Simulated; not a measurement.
**Dielectric function and optical constants of TiPBr (model structure)**

Aim: the dielectric function of TiPBr (model structure), and the optical constants that follow from it. The cell was made here by substitution or stacking, whether or not such a phase is known. It was built so: All N replaced by P and Zr replaced by Ti in the P-3m1 structure of ZrBrN.

Method: DFT, PBE, plane-wave PAW, default files, scalar-relativistic, independent-particle optical response without local fields.

**1. The structure**

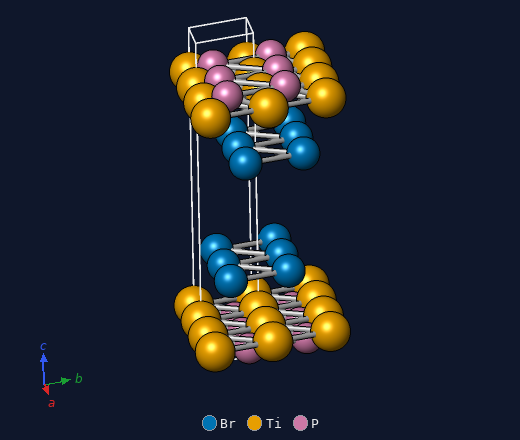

The starting structure, seen slightly off an axis (bromine blue, titanium orange, phosphorus pink). 3×2×1 cells are drawn. Some periodic images of atoms are drawn too.

**2. Relaxation**

Spectra hang on bond lengths, so the cell is first brought to its minimum.

This step: DFT, PBE, plane-wave PAW, default files, scalar-relativistic, relaxation.

The input, input.yaml:

```yaml
crystal:
  lattice:
    - [2.20844262, 0.0, 0.0]
    - [-1.10422131, 1.91256741, 0.0]
    - [0.0, 0.0, 10.25453525]
  atoms:
    - { symbol: Br, position: [0.33333333, 0.66666667, 0.669] }
    - { symbol: Br, position: [0.66666667, 0.33333333, 0.331] }
    - { symbol: Ti, position: [0.0, 0.0, 0.863] }
    - { symbol: Ti, position: [0.0, 0.0, 0.137] }
    - { symbol: P, position: [0.66666667, 0.33333333, 0.905] }
    - { symbol: P, position: [0.33333333, 0.66666667, 0.095] }
kpoints:
  mp_grid: { grid: [11, 11, 3] }
scf:
  occupations: { method: fermi_dirac, width: 0.05 }
hamiltonian:
  xc: pbe
  pseudopotentials: { kind: paw }
output:
  forces: true
  stress: true
relax:
  f_tol: 0.02
  max_steps: 50
  cell: {}
```

Launch:

```console
dft run input.yaml --threads 2 --pin off --max-ram 5120MiB --backend cpu --events-out ev --progress --plain --runs-dir out
```

Numbers of over 12 decimals in the logs are rounded to 6 here.

Log:

```text
Engine: dft, x86_64-unknown-linux-gnu
Pseudopotentials: kind: paw
Pseudopotential: Br, paw, valence charge 7, recommended cutoff 420 eV (normal), Br.paw
Pseudopotential: Ti, paw, valence charge 12, recommended cutoff 420 eV (normal), Ti.paw
Pseudopotential: P, paw, valence charge 5, recommended cutoff 420 eV (normal), P.paw
Functional definition: PBE
  parameter kappa = 0.804
  parameter beta = 0.066725
  exchange = pbe_x(kappa = kappa, mu = beta*pi^2/3)
  correlation = pbe_c(beta = beta)
Crystal: 6 atoms, lattice volume = 43.313 Å³
Basis set: ecut = 420 eV, 863 PW (Γ), exchange–correlation on 30×30×144 points (8 copies of the dense FFT grid, shifted against one another)
Bands: 30, of which v1, the nominal top of the filled ones, is band 24 counted from 1 (23 counted from 0)
Symmetry: 12 space group operations
Space group: P-3m1 (ITA 164), of the structure as read, at distance tolerance 3.5e-5 Å
k-points: 42 of 363
Non-local potential: Br, projectors of the file, l = 0: 2, l = 1: 2, l = 2: 2
Non-local potential: Ti, projectors of the file, l = 0: 3, l = 1: 2, l = 2: 3, l = 3: 1
Non-local potential: P, projectors of the file, l = 0: 2, l = 1: 2, l = 2: 2
PAW form: soft (Blöchl's): semilocal exchange-correlation on the pseudo side does not see the compensation charge
PAW one-centre angular grid: Br, 110 points (default); XC on 64 Gauss nodes
PAW one-centre angular grid: Ti, 590 points (default); XC on 64 Gauss nodes
PAW one-centre angular grid: P, 110 points (default); XC on 64 Gauss nodes
Initial density: superposition of atomic densities (neutral atoms: chi_scale 0, normalization atom), corrected by the library's trained network
Initial wavefunctions: pseudopotential atomic-orbital guess
Functional: x = pbe(κ = 0.804, μ = 0.219515), c = pbe(β = 0.066725)
SCF iter   1: F=—  HF=-12277.175985 eV  |F-HF|=—  |Δ(HF+E_count)|=         —  Δρ=8.58e-1  dr2=2.92e3  ethr=1.77e-3  ⟨swp⟩=41.9  Hψ=23852  notcnv=0  defer=3
preconditioner: auto → none  [insulator: Δε(μ)=0.132 eV  Ē_g=17.112 eV  σ=0.050 eV  W_gap=0.55  n_scr=8 (ndim 8)  ℏωp=31.9 eV  f_vac=0.007  D(μ)=2.29/eV (n_scr^D=10)  ε∞_Penn≈4.5]
SCF iter   2: F=—  HF=-12127.773467 eV  |F-HF|=—  |Δ(HF+E_count)|=    1.49e2  Δρ=6.78e-1  dr2=3.47e3  ethr=1.77e-3  ⟨swp⟩=17.7  Hψ=18404  notcnv=0  defer=73
SCF iter   3: F=—  HF=-11974.593167 eV  |F-HF|=—  |Δ(HF+E_count)|=    1.53e2  Δρ=2.77e-1  dr2=3.09e2  ethr=1.77e-3  ⟨swp⟩=16.1  Hψ=15190  notcnv=0  defer=49
SCF iter   4: F=—  HF=-11950.940007 eV  |F-HF|=—  |Δ(HF+E_count)|=    2.37e1  Δρ=1.38e-1  dr2=2.43e1  ethr=1.77e-3  ⟨swp⟩=9.9  Hψ=6880  notcnv=0  defer=51
SCF iter   5: F=—  HF=-11947.945698 eV  |F-HF|=—  |Δ(HF+E_count)|=    2.99e0  Δρ=5.85e-2  dr2=4.21e0  ethr=1.77e-3  ⟨swp⟩=8.9  Hψ=4821  notcnv=0  defer=37
SCF iter   6: F=—  HF=-11947.633862 eV  |F-HF|=—  |Δ(HF+E_count)|=   3.12e-1  Δρ=2.48e-2  dr2=6.14e-1  ethr=1.77e-3  ⟨swp⟩=6.5  Hψ=3667  notcnv=0  defer=28
SCF iter   7: F=—  HF=-11947.500174 eV  |F-HF|=—  |Δ(HF+E_count)|=   1.34e-1  Δρ=1.05e-2  dr2=1.90e-1  ethr=1.28e-3  ⟨swp⟩=4.1  Hψ=2372  notcnv=0  defer=27
SCF iter   8: F=—  HF=-11947.486486 eV  |F-HF|=—  |Δ(HF+E_count)|=   1.37e-2  Δρ=3.73e-3  dr2=4.18e-3  ethr=3.97e-4  ⟨swp⟩=4.5  Hψ=2091  notcnv=0  defer=28
SCF iter   9: F=—  HF=-11947.487905 eV  |F-HF|=—  |Δ(HF+E_count)|=   1.42e-3  Δρ=1.05e-3  dr2=1.46e-3  ethr=8.71e-6  ⟨swp⟩=3.2  Hψ=2285  notcnv=0  defer=21
SCF iter  10: F=—  HF=-11947.487896 eV  |F-HF|=—  |Δ(HF+E_count)|=   9.02e-6  Δρ=1.86e-4  dr2=2.18e-5  ethr=3.04e-6  ⟨swp⟩=2.2  Hψ=1744  notcnv=0  defer=21
SCF iter  11: F=—  HF=-11947.487888 eV  |F-HF|=—  |Δ(HF+E_count)|=   7.82e-6  Δρ=3.29e-5  dr2=1.49e-6  ethr=4.54e-8  ⟨swp⟩=2.7  Hψ=2466  notcnv=0  defer=21
SCF iter  12: F=-11947.487888 eV  HF=-11947.487888 eV  |F-HF|=3.96e-8  |Δ(HF+E_count)|=   6.46e-8  Δρ=1.08e-5  dr2=4.91e-8  ethr=2.08e-10  ⟨swp⟩=5.3  Hψ=6575  notcnv=0
SCF 1 converged in 12 iterations: F = -11947.487888 eV  dr2 = 4.91e-8
  greatest PAW one-centre occupation: 1.068 electrons in one spin orbital (limit 2), on the Ti atom at site 3 (counted from 0), in its partial waves of l = 1
relax step   1: F+E_penalty+E_count = -11947.48788796 eV  Δ(F+E_penalty+E_count) = +0.000e0 eV  max|allowed force component| = 4.980e1 eV/Å  Δτ_max = 0.0000 Å  P = +848.829 GPa  Ω = 43.313 Å³  (12 SCF iters, dr2 threshold 1.00e-7 eV, accepted)
Crystal: 6 atoms, lattice volume = 48.111 Å³
Basis set: ecut = 420 eV, 911 PW (Γ), exchange–correlation on 30×30×144 points (8 copies of the dense FFT grid, shifted against one another)
Initial density: handed on by an earlier stage of this run
Initial wavefunctions: those handed on with the density
SCF iter   1: F=—  HF=-11988.744785 eV  |F-HF|=—  |Δ(HF+E_count)|=         —  Δρ=1.98e-1  dr2=1.57e2  ethr=3.10e-3  ⟨swp⟩=10.2  Hψ=7397  notcnv=0
preconditioner: auto → none  [metal: Δε(μ)=0.011 eV  Ē_g=18.332 eV  σ=0.050 eV  W_gap=0.05  n_scr=8 (ndim 8)  ℏωp=35.5 eV  f_vac=0.007  D(μ)=2.22/eV (n_scr^D=8)]
SCF iter   2: F=—  HF=-11981.037740 eV  |F-HF|=—  |Δ(HF+E_count)|=    7.71e0  Δρ=9.55e-2  dr2=7.38e0  ethr=3.10e-3  ⟨swp⟩=5.4  Hψ=3650  notcnv=0  defer=24
SCF iter   3: F=—  HF=-11979.792091 eV  |F-HF|=—  |Δ(HF+E_count)|=    1.25e0  Δρ=2.99e-2  dr2=5.09e0  ethr=3.10e-3  ⟨swp⟩=4.9  Hψ=3544  notcnv=0  defer=31
SCF iter   4: F=—  HF=-11979.454888 eV  |F-HF|=—  |Δ(HF+E_count)|=   3.37e-1  Δρ=1.25e-2  dr2=9.14e-2  ethr=3.10e-3  ⟨swp⟩=3.4  Hψ=2278  notcnv=0  defer=28
SCF iter   5: F=—  HF=-11979.434864 eV  |F-HF|=—  |Δ(HF+E_count)|=   2.00e-2  Δρ=7.15e-3  dr2=1.19e-2  ethr=1.91e-4  ⟨swp⟩=3.5  Hψ=2342  notcnv=0  defer=26
SCF iter   6: F=—  HF=-11979.436111 eV  |F-HF|=—  |Δ(HF+E_count)|=   1.25e-3  Δρ=2.65e-3  dr2=6.07e-3  ethr=2.48e-5  ⟨swp⟩=2.8  Hψ=2707  notcnv=0  defer=26
SCF iter   7: F=—  HF=-11979.434860 eV  |F-HF|=—  |Δ(HF+E_count)|=   1.25e-3  Δρ=1.01e-3  dr2=8.78e-4  ethr=1.26e-5  ⟨swp⟩=2.3  Hψ=1679  notcnv=0  defer=26
SCF iter   8: F=—  HF=-11979.434655 eV  |F-HF|=—  |Δ(HF+E_count)|=   2.05e-4  Δρ=1.24e-4  dr2=1.18e-5  ethr=1.83e-6  ⟨swp⟩=2.1  Hψ=1937  notcnv=0  defer=26
SCF iter   9: F=—  HF=-11979.434605 eV  |F-HF|=—  |Δ(HF+E_count)|=   5.06e-5  Δρ=6.93e-5  dr2=2.89e-6  ethr=2.46e-8  ⟨swp⟩=2.9  Hψ=2567  notcnv=0  defer=26
SCF iter  10: F=-11979.434604 eV  HF=-11979.434604 eV  |F-HF|=1.28e-8  |Δ(HF+E_count)|=   6.37e-7  Δρ=7.92e-6  dr2=1.56e-8  ethr=1.25e-9  ⟨swp⟩=4.0  Hψ=5913  notcnv=0
SCF 2 converged in 10 iterations: F = -11979.434604 eV  dr2 = 1.56e-8
[...]
relax step  24: F+E_penalty+E_count = -12081.74228977 eV  Δ(F+E_penalty+E_count) = -1.489e-2 eV  max|allowed force component| = 2.185e-1 eV/Å  Δτ_max = 0.0439 Å  P = -0.137 GPa  Ω = 132.665 Å³  energy of the carried Pulay correction = -1.303e-2 eV  (8 SCF iters, dr2 threshold 6.00e-7 eV, accepted)
relax step  25: F+E_penalty+E_count = -12081.75136198 eV  Δ(F+E_penalty+E_count) = -9.072e-3 eV  max|allowed force component| = 1.804e-2 eV/Å  Δτ_max = 0.0520 Å  P = -0.049 GPa  Ω = 131.093 Å³  energy of the carried Pulay correction = -1.264e-2 eV  (8 SCF iters, dr2 threshold 6.00e-7 eV, accepted)
relax step  26: F+E_penalty+E_count = -12081.75260239 eV  Δ(F+E_penalty+E_count) = -1.240e-3 eV  max|allowed force component| = 5.088e-3 eV/Å  Δτ_max = 0.0303 Å  P = +0.023 GPa  Ω = 130.220 Å³  energy of the carried Pulay correction = -1.241e-2 eV  (8 SCF iters, dr2 threshold 1.07e-7 eV, accepted)
relax step  27: F+E_penalty+E_count = -12081.90356467 eV  Δ(F+E_penalty+E_count) = -1.510e-1 eV  max|allowed force component| = 2.052e-2 eV/Å  Δτ_max = 0.0000 Å  P = +1.829 GPa  Ω = 130.220 Å³  stress off target by 2.38e0 GPa  SCF on the basis re-selected at this cell (its energy is not comparable with the rows above)  (9 SCF iters)
relax step  28: F+E_penalty+E_count = -12081.93984753 eV  Δ(F+E_penalty+E_count) = -3.628e-2 eV  max|allowed force component| = 1.136e-1 eV/Å  Δτ_max = 0.0608 Å  P = +0.792 GPa  Ω = 134.978 Å³  energy of the carried Pulay correction = -6.337e-4 eV  (8 SCF iters, dr2 threshold 6.00e-7 eV, accepted)
relax step  29: F+E_penalty+E_count = -12081.94839751 eV  Δ(F+E_penalty+E_count) = -8.550e-3 eV  max|allowed force component| = 1.731e-2 eV/Å  Δτ_max = 0.0317 Å  P = -0.316 GPa  Ω = 140.709 Å³  energy of the carried Pulay correction = -1.876e-3 eV  (8 SCF iters, dr2 threshold 6.00e-7 eV, accepted)
relax step  30: F+E_penalty+E_count = -12081.95429476 eV  Δ(F+E_penalty+E_count) = -5.897e-3 eV  max|allowed force component| = 2.964e-2 eV/Å  Δτ_max = 0.0324 Å  P = -0.167 GPa  Ω = 142.325 Å³  energy of the carried Pulay correction = -2.274e-3 eV  (7 SCF iters, dr2 threshold 6.00e-7 eV, accepted)
relax step  31: F+E_penalty+E_count = -12081.95576259 eV  Δ(F+E_penalty+E_count) = -1.468e-3 eV  max|allowed force component| = 6.167e-3 eV/Å  Δτ_max = 0.0246 Å  P = +0.017 GPa  Ω = 143.210 Å³  energy of the carried Pulay correction = -2.489e-3 eV  (7 SCF iters, dr2 threshold 2.68e-7 eV, accepted)
relax step  32: F+E_penalty+E_count = -12081.95575383 eV  Δ(F+E_penalty+E_count) = +8.763e-6 eV  max|allowed force component| = 9.166e-3 eV/Å  Δτ_max = 0.0149 Å  P = +0.053 GPa  Ω = 143.643 Å³  energy of the carried Pulay correction = -2.594e-3 eV  (10 SCF iters, accepted)
relax step  33: F+E_penalty+E_count = -12081.95560739 eV  Δ(F+E_penalty+E_count) = +1.464e-4 eV  max|allowed force component| = 2.622e-2 eV/Å  Δτ_max = 0.0023 Å  P = -0.094 GPa  Ω = 143.938 Å³  energy of the carried Pulay correction = -2.665e-3 eV  (8 SCF iters, dr2 threshold 8.43e-9 eV, rejected (line search))
relax step  34: F+E_penalty+E_count = -12081.95573587 eV  Δ(F+E_penalty+E_count) = +1.796e-5 eV  max|allowed force component| = 1.113e-3 eV/Å  Δτ_max = 0.0014 Å  P = +0.005 GPa  Ω = 143.823 Å³  energy of the carried Pulay correction = -2.637e-3 eV  (9 SCF iters, accepted)
relax step  35: F+E_penalty+E_count = -12081.95569608 eV  Δ(F+E_penalty+E_count) = +3.978e-5 eV  max|allowed force component| = 1.328e-3 eV/Å  Δτ_max = 0.0052 Å  P = +0.001 GPa  Ω = 144.025 Å³  energy of the carried Pulay correction = -2.685e-3 eV  (10 SCF iters, accepted)
iter 1 solved again at ethr=2.18e-7 eV; its pass at ethr=3.10e-3 eV (dr2=1.05e-4 eV) is discarded
SCF iter   1: F=—  HF=-12081.956848 eV  |F-HF|=—  |Δ(HF+E_count)|=         —  Δρ=2.26e-4  dr2=2.59e-6  ethr=2.18e-7  ⟨swp⟩=4.2  Hψ=10370  notcnv=0
preconditioner: auto → Resta (q_TF=auto, 2.272 Å⁻¹)  ε∞=8.1  [insulator: Δε(μ)=1.058 eV  Ē_g=6.550 eV  σ=0.050 eV  W_gap=1.00  n_scr=38 (ndim 8)  ℏωp=17.5 eV  f_vac=0.105  D(μ)=0.00/eV (n_scr^D=0)  ε∞_Penn≈8.1]
SCF iter   2: F=—  HF=-12081.957738 eV  |F-HF|=—  |Δ(HF+E_count)|=   8.90e-4  Δρ=1.16e-4  dr2=1.32e-6  ethr=5.39e-9  ⟨swp⟩=2.1  Hψ=1915  notcnv=0
SCF iter   3: F=—  HF=-12081.958034 eV  |F-HF|=—  |Δ(HF+E_count)|=   2.96e-4  Δρ=3.48e-5  dr2=2.31e-6  ethr=2.74e-9  ⟨swp⟩=2.0  Hψ=1848  notcnv=0
SCF iter   4: F=—  HF=-12081.958045 eV  |F-HF|=—  |Δ(HF+E_count)|=   1.14e-5  Δρ=2.51e-6  dr2=5.43e-9  ethr=2.74e-9  ⟨swp⟩=2.0  Hψ=1563  notcnv=0
SCF iter   5: F=—  HF=-12081.958045 eV  |F-HF|=—  |Δ(HF+E_count)|=   1.83e-8  Δρ=8.32e-7  dr2=8.34e-10  ethr=1.13e-11  ⟨swp⟩=2.4  Hψ=2203  notcnv=0
SCF iter   6: F=-12081.958045 eV  HF=-12081.958045 eV  |F-HF|=2.18e-11  |Δ(HF+E_count)|=   1.34e-9  Δρ=1.21e-7  dr2=3.69e-11  ethr=1.00e-12  ⟨swp⟩=4.0  Hψ=5881  notcnv=0
SCF 36 converged in 6 iterations: F = -12081.958045 eV  dr2 = 3.69e-11
relax step  36: F+E_penalty+E_count = -12081.95804507 eV  Δ(F+E_penalty+E_count) = -2.349e-3 eV  max|allowed force component| = 1.318e-3 eV/Å  Δτ_max = 0.0000 Å  P = +0.007 GPa  Ω = 144.025 Å³  stress off target by 3.08e-2 GPa  SCF on the basis re-selected at this cell (its energy is not comparable with the rows above)  (6 SCF iters)
basis re-selected at this cell: Δ(F+E_penalty+E_count) = -2.349e-3 eV, ΔP = +0.006 GPa vs the last step (what re-selecting the basis moved, of the pressure what is left beyond the Pulay correction that the steps carried, after the strain that the cell walked since its last selection, with what the two solves' SCF thresholds leave and, on support functions, any second-order correction that the steps lacked; it is no m [...]
SCF converged after 6 iterations
Free energy (F): -12081.958045 eV
Harris-Foulkes:  -12081.958045 eV  (|F-HF|=2.18e-11)
Internal energy: -12081.958041 eV  (E = F + TS)
E sigma→0 (E₀):  -12081.958043 eV
Entropy (-TS):   -0.000004 eV (-0.001 meV/atom)
Fermi energy:    6.232542 eV
--- Per-component energies (eV) ---
  E_band       = -499.207817
  E_kinetic    = 948.745752
  E_local      = -4268.961606  (includes V_loc(G=0)·N_el)
  E_nonlocal   = 224.356614
  E_hartree    = 1773.233405
  E_xc         = -845.849281
  E_vxc        = -571.166031  (∫ρ·V_xc dr)
  E_paw        = -7726.542300  (= ΣΔE_a)
  E_vpaw       = -378.649811  (= ΣTr[D̂ρ^β])
  E_aug_tail   = 0.000261  (compensation charges beyond the density's cutoff)
  E_ewald      = -2186.940887
  E_smearing   = -0.000004  (= −TS)
  E_closure    = 0.000000  (closes the sum)
  Σ components = -12081.958045   (vs F -12081.958045, Δ=0.00e0)
--- Forces (eV/Å), atoms counted from 1 ---
  atom   1  Br    -0.00000000     0.00000000    -0.00005542
  atom   2  Br     0.00000000    -0.00000000     0.00005542
  atom   3  Ti    -0.00000000    -0.00000000     0.00131832
  atom   4  Ti     0.00000000     0.00000000    -0.00131832
  atom   5  P      0.00000000    -0.00000000    -0.00079680
  atom   6  P      0.00000000     0.00000000     0.00079680
  max |Σ_I F_I| component: 3.70e-17 eV/Å
--- Stress (GPa, compression-positive) ---
       -0.005469       0.000000       0.000000
        0.000000      -0.005469       0.000000
        0.000000      -0.000000       0.030760
  P = ⅓ Tr σ = 0.0066 GPa (0.066 kbar)
--- Relaxed structure (33 steps of the walk, 32 accepted, 3 SCFs on fresh bases) ---
  F+E_penalty+E_count = -12081.95804507 eV   max|allowed force component| = 1.318e-3 eV/Å   (the final SCF, on the basis selected at the relaxed cell)
  cell:  # Å, volume = 144.0253 Å³
    - [3.546422, 0, 2.534795748080817e-16]
    - [-1.773211, 3.071292, -1.2673978740404084e-16]
    - [1.1769901615978892e-15, 0, 13.222919]
  atoms:
    - { symbol: Br, position: [0.333333, 0.666667, 0.663233] }
    - { symbol: Br, position: [0.666667, 0.333333, 0.336767] }
    - { symbol: Ti, position: [-3.831470568433907e-17, 0, 0.798634] }
    - { symbol: Ti, position: [3.831470568433912e-17, 0, 0.201366] }
    - { symbol: P, position: [0.666667, 0.333333, 0.893876] }
    - { symbol: P, position: [0.333333, 0.666667, 0.106124] }
```

The job ended after 40 s (2 threads of AMD EPYC 9R45, shared host; peak memory 0.57 GiB).

Relaxation path (22 of 36):

| step | energy less that of the first step (eV) | largest force component (eV/Å) | pressure (GPa) | volume (Å³) |
| --- | --- | --- | --- | --- |
| 1 | 0.0000 | 49.7987 | 848.83 | 43.31 |
| 3 | -60.3601 | 33.2563 | 436.33 | 53.51 |
| 4 | -85.4944 | 24.4000 | 298.79 | 59.68 |
| 6 | -120.5542 | 10.8286 | 103.47 | 74.50 |
| 8 | -129.1256 | 1.7189 | 11.32 | 86.60 |
| 9 | -129.2968 | 1.0236 | -7.54 | 92.65 |
| 11 | -129.4528 | 0.3674 | -0.61 | 89.75 |
| 13 | -129.4635 | 0.0176 | -0.09 | 89.48 |
| 14 | -129.4636 | 0.0084 | -0.01 | 89.46 |
| 16 | -132.9754 | 0.1228 | 13.52 | 97.52 |
| 18 | -133.6857 | 0.3008 | 2.03 | 114.11 |
| 19 | -133.8299 | 0.7183 | -0.24 | 121.01 |
| 21 | -134.1023 | 0.6701 | -2.36 | 141.54 |
| 23 | -134.2395 | 0.3764 | -1.28 | 135.20 |
| 24 | -134.2544 | 0.2185 | -0.14 | 132.67 |
| 26 | -134.2647 | 0.0051 | 0.02 | 130.22 |
| 28 | -134.4520 | 0.1136 | 0.79 | 134.98 |
| 29 | -134.4605 | 0.0173 | -0.32 | 140.71 |
| 31 | -134.4679 | 0.0062 | 0.02 | 143.21 |
| 33 | -134.4677 | 0.0262 | -0.09 | 143.94 |
| 34 | -134.4678 | 0.0011 | 0.00 | 143.82 |
| 36* | -134.4702 | 0.0013 | 0.01 | 144.03 |

Relaxation steps marked * repeat the geometry before them on a plane-wave basis chosen anew for their cell, so energy and pressure can jump there. Other such steps can lie between the rows shown. Relaxation step 33 was tried and not accepted.

Forces are held to the 12 operations that the run works with; a distortion that breaks them can't arise in this run.

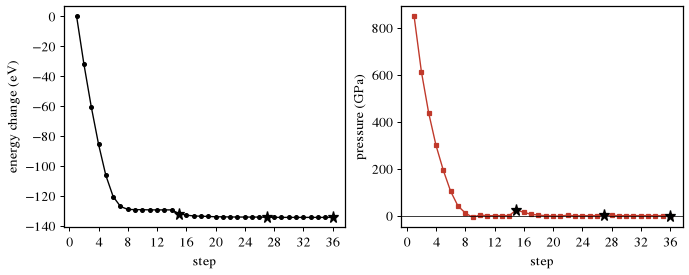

Energy and pressure along the relaxation. Stars mark steps on a basis chosen anew.

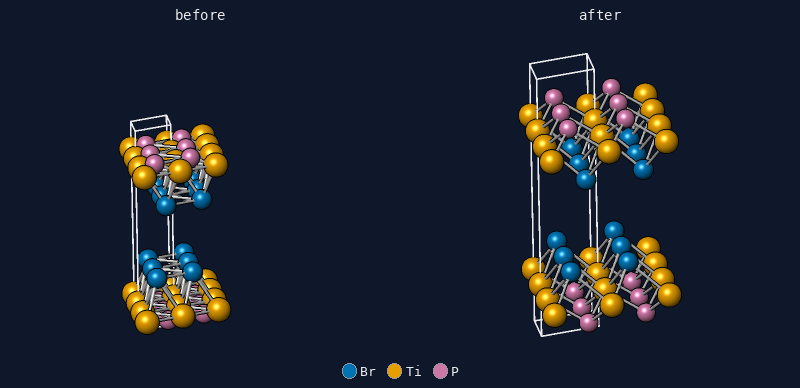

Before and after, at one scale.

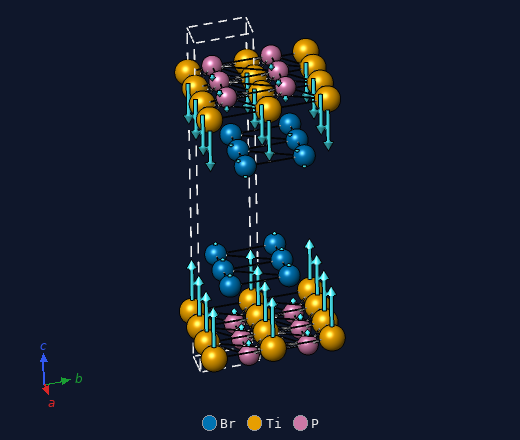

Displacements in the relaxation, exaggerated, measured against the changing cell; the longest in the cell stands for 0.85 Å. 3×2×1 cells are drawn. Some periodic images of atoms are drawn too.

| cell as run | before | after | change |
| --- | --- | --- | --- |
| a (Å) | 2.208 | 3.546 | +60.6 % |
| b (Å) | 2.208 | 3.546 | +60.6 % |
| c (Å) | 10.255 | 13.223 | +28.9 % |
| volume (Å³/atom) | 7.22 | 24.00 | +232.5 % |

The atoms that moved most (Å, as changes of fractional coordinates times the final cell):

| atom | dx | dy | dz | length |
| --- | --- | --- | --- | --- |
| Ti4 | 0.000 | 0.000 | 0.851 | 0.851 |
| Ti3 | 0.000 | 0.000 | -0.851 | 0.851 |
| P5 | 0.000 | 0.000 | -0.147 | 0.147 |
| P6 | 0.000 | 0.000 | 0.147 | 0.147 |
| Br2 | 0.000 | 0.000 | 0.076 | 0.076 |
| Br1 | 0.000 | 0.000 | -0.076 | 0.076 |

Final coordinates:

```xyz
6
Lattice="3.5464 0.0000 0.0000 -1.7732 3.0713 0.0000 0.0000 0.0000 13.2229" Properties=species:S:1:pos:R:3 pbc="T T T"
Br    0.0000    2.0475    8.7699
Br    1.7732    1.0238    4.4530
Ti    0.0000    0.0000   10.5603
Ti    0.0000    0.0000    2.6626
P     1.7732    1.0238   11.8196
P     0.0000    2.0475    1.4033
```

The relaxation ends with a largest force component of 0.0013 eV/Å and a pressure of 0.01 GPa.

(Continued in part 2 of 3.)

[Logs are printed without paths, hosts, clocks, repeated set-up lines and the standing remarks that a program may print on its own settings, such as how far it seeks lower states.]

[Hosts, paths, dates, database ids (printed as entryN), source tags and the programs' standing remarks are cut or masked in the printed files.]
